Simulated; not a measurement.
**AlGeH4NO: reading failed and doubtful runs**

Aim: try 3 inputs for AlGeH4NO as typed, read how each ends, and find what has to change.

Computed with an electronic-structure code, Gaussian basis. Level: the settings change from run to run.

## Step 1: The geometry

The structure was relaxed beforehand with PBE0-D4 in a triple-zeta def2 set.

SMILES `[OH][GeH]1[NH][AlH]1`, 8 atoms, charge 0, spin multiplicity 1.

Atoms are counted from 1 here; the program's logs count them from 0.

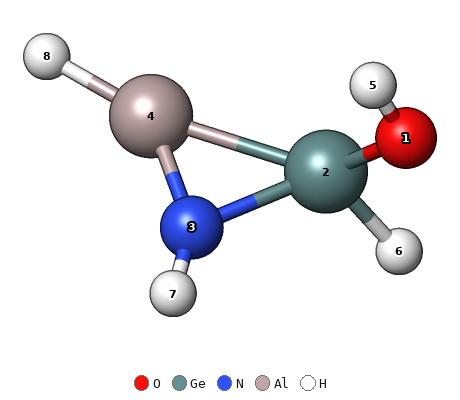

The geometry (oxygen red, germanium teal, nitrogen blue, aluminium light grey, hydrogen white); atoms are numbered from 1 in the order of the file.

## Step 2: Attempt 1

Contents of in.yaml:

```yaml
crystal:
  periodic: [false, false, false]
  atoms:
    - {symbol: O, position_ang: [-1.914523, 0.239860, 0.981443]}
    - {symbol: Ge, position_ang: [-0.826685, -0.080202, -0.403951]}
    - {symbol: N, position_ang: [0.905097, 0.679781, -0.188054]}
    - {symbol: Al, position_ang: [1.342571, -1.014661, -0.324776]}
    - {symbol: H, position_ang: [-1.566883, -0.121990, 1.799568]}
    - {symbol: H, position_ang: [-1.650683, 0.545239, -1.546623]}
    - {symbol: H, position_ang: [1.187634, 1.644258, -0.094580]}
    - {symbol: H, position_ang: [2.615570, -1.949487, -0.278827]}
basis:
  gaussian: {orbitals: aug-cc-pVTZ}
total_charge: 1
magnetization: {spin_polarized: true, initial_magnetization: 1}
hamiltonian: {xc: {name: wB97M-V}, dispersion: rvv10}
scf: {lower_state_search: light}
output: {forces: true}
```

Started as:

```console
$ dft run in.yaml --threads 2 --pin off --events-out ev --progress --plain --max-ram 4352MiB
```

Standard output:

```text
Error: invalid value for `hamiltonian.dispersion`: this functional's text states its nonlocal part
```

It took 0.05 s on 2 threads of Arm Neoverse V2, shared host.

What is wrong: Refused before any calculation. The dispersion term doesn't go with the functional. It also asks for charge 1 and multiplicity 2, another species or state than the molecule above. Fix: leave the dispersion key out, since this functional holds its own nonlocal correlation, and set charge and spin to those of the species named.

## Step 3: Attempt 2

Contents of in.yaml:

```yaml
crystal:
  periodic: [false, false, false]
  atoms:
    - {symbol: O, position_ang: [-1.100356, 0.065486, 0.681162]}
    - {symbol: Ge, position_ang: [-0.489747, -0.002997, -0.261874]}
    - {symbol: N, position_ang: [0.746708, 0.381490, -0.123787]}
    - {symbol: Al, position_ang: [0.959975, -0.663285, -0.364921]}
    - {symbol: H, position_ang: [-1.078620, -0.042857, 1.264152]}
    - {symbol: H, position_ang: [-0.944586, 0.359714, -1.077417]}
    - {symbol: H, position_ang: [0.757202, 1.167440, -0.081469]}
    - {symbol: H, position_ang: [1.841749, -1.380510, -0.219813]}
basis:
  gaussian: {orbitals: aug-cc-pVTZ}
hamiltonian: {xc: {name: CAM-B3LYP}}
accuracy: high
```

Same command.

Standard output, cut to the lines that bear on the results:

```text
Functional definition: CAM-B3LYP
  name "CAM-B3LYP"
  cite "Yanai, Tew & Handy, Chem. Phys. Lett. 393, 51 (2004) doi:10.1016/j.cplett.2004.06.011"
  cite "Iikura, Tsuneda, Yanai & Hirao, J. Chem. Phys. 115, 3540 (2001) doi:10.1063/1.1383587"
  cite "Becke, Phys. Rev. A 38, 3098 (1988) doi:10.1103/PhysRevA.38.3098"
  cite "Lee, Yang & Parr, Phys. Rev. B 37, 785 (1988) doi:10.1103/PhysRevB.37.785"
  cite "Vosko, Wilk & Nusair, Can. J. Phys. 58, 1200 (1980) doi:10.1139/p80-159"
[...]
  # Exact exchange under (alpha + beta erf(omega r))/r, Becke's under what is left of 1/r.
[...]
3974 factors; integrals over basis functions are off by at most 4.6e-9 eV
709 factors; integrals over basis functions are off by at most 1.5e-9 eV
[...]
mean field -66643.66119458 eV, -2449.1093762050 hartree, gradient 4.5e-8 eV, S^2 0.000000; 0 other end points of the search recorded, 0 dependent functions left out
reference -66643.66121684 eV, -2449.1093770227 hartree; 32, 32 occupied and 261, 261 virtual orbitals, 3974 factors
Total energy: -66643.66121684 eV, -2449.1093770227 hartree
```

Wall time 53 s (2 threads of Arm Neoverse V2, shared host); peak memory 3 GiB.

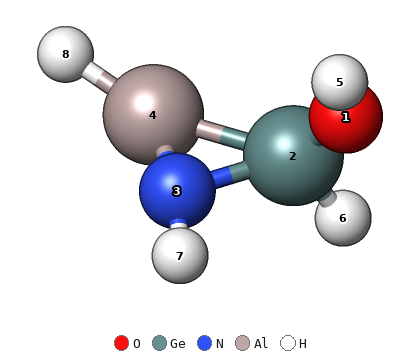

The geometry of this input.

**Diagnosis.** It ended without an error, which proves nothing about the input. The geometry is squeezed well below its size. The shortest distance is 0.59 Å (O1–H5), against 0.96 Å in the relaxed molecule. Its coordinates are also moved off the relaxed structure. Its energy is no property of the relaxed molecule. Fix: use the relaxed coordinates.

## Step 4: Attempt 3

Contents of in.yaml:

```yaml
crystal:
  periodic: [false, false, false]
  atoms:
    - {symbol: O, position_ang: [-1.914523, 0.239860, 0.981443]}
    - {symbol: Ge, position_ang: [-0.826685, -0.080202, -0.403951]}
    - {symbol: N, position_ang: [0.905097, 0.679781, -0.188054]}
    - {symbol: Al, position_ang: [1.342571, -1.014661, -0.324776]}
    - {symbol: H, position_ang: [-1.566883, -0.121990, 1.799568]}
    - {symbol: H, position_ang: [-1.650683, 0.545239, -1.546623]}
    - {symbol: H, position_ang: [1.187634, 1.644258, -0.094580]}
    - {symbol: H, position_ang: [2.615570, -1.949487, -0.278827]}
basis:
  gaussian: {orbitals: cc-pVDZ}
hamiltonian: {xc: {name: wB97M-V}, dispersion: d4}
output: {forces: true}
```

Same command.

Standard output:

```text
Error: invalid value for `hamiltonian.dispersion`: no damping is tabulated for this functional; type it, or the functional that lends it
```

It took 0.05 s on 2 threads of Arm Neoverse V2, shared host.

What is wrong: The program refused the input. The dispersion term doesn't go with the functional. Fix: leave the dispersion key out, since this functional holds its own nonlocal correlation.

## Step 5: Summary

```
attempt                  level      ended                                               cause    time
      1    wB97M-V/aug-cc-pVTZ    refused  the dispersion term doesn't go with the functional  0.05 s
      2  CAM-B3LYP/aug-cc-pVTZ  converged        the geometry is squeezed well below its size    53 s
      3        wB97M-V/cc-pVDZ    refused  the dispersion term doesn't go with the functional  0.05 s
```

**Reading.** 2 refused, 1 converged. A refusal costs next to no computing time. The dangerous case is the input that converges on a wrong geometry, charge, spin, basis or grid: often only a look at the input shows it.
